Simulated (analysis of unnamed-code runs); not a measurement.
# A hopping polaron: hole on Cr in LaCrO₄

In LaCrO₄ (P2₁/c) one electron was removed, and the hole traps itself on a Cr atom with the lattice distorted round it. The picture follows the energy (PBEsol+U, 48 atoms) while all atoms move in a straight line from the structure with the hole on one atom to that with it on another, 4.2 Å away, keeping the lowest state found at each point.

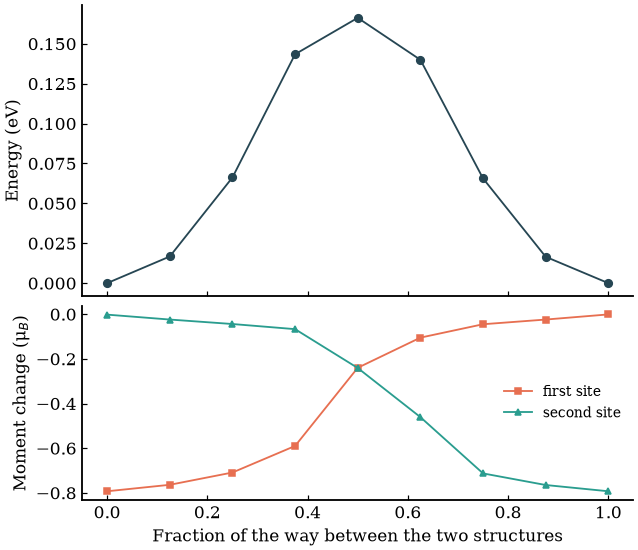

The energy rises to 0.17 eV halfway, and both ends are alike. At the start the hole sits on the first Cr atom, whose moment differs from that in the host by −0.79 μB; at the end it sits on the second. At the top both atoms share it (−0.24 and −0.24 μB). The host's moments were all set parallel; with another order the hop can cost something else. The straight line between the structures isn't the lowest path, and only a few of its points were run, so this is a rough figure for the barrier. Both the trapping and the barrier depend on the U that was chosen. Whether LaCrO₄ takes this structure at room conditions isn't tested here.

Unless a measurement is named, the values are calculated.

Wall times in the study that this comes from, which may hold more runs than are used here (PBEsol+U, spin-polarised, LaCrO4, 48 atoms, k-mesh 1×1×1, cutoff 420 eV), all on 8 threads of Arm Neoverse V2, shared host:

| run | charge | runs | wall time |
| --- | --- | --- | --- |
| relaxation of atoms | 0 | 1 | 34 s |
| relaxation of atoms | +1 | 2 | 56 to 59 s each |
| SCF, from a saved state | +1 | 10 | 11 to 21 s each |
| SCF | +1 | 1 | 28 s |

Each time is that of one step. Some steps read the files of earlier runs, which need not all be listed here.
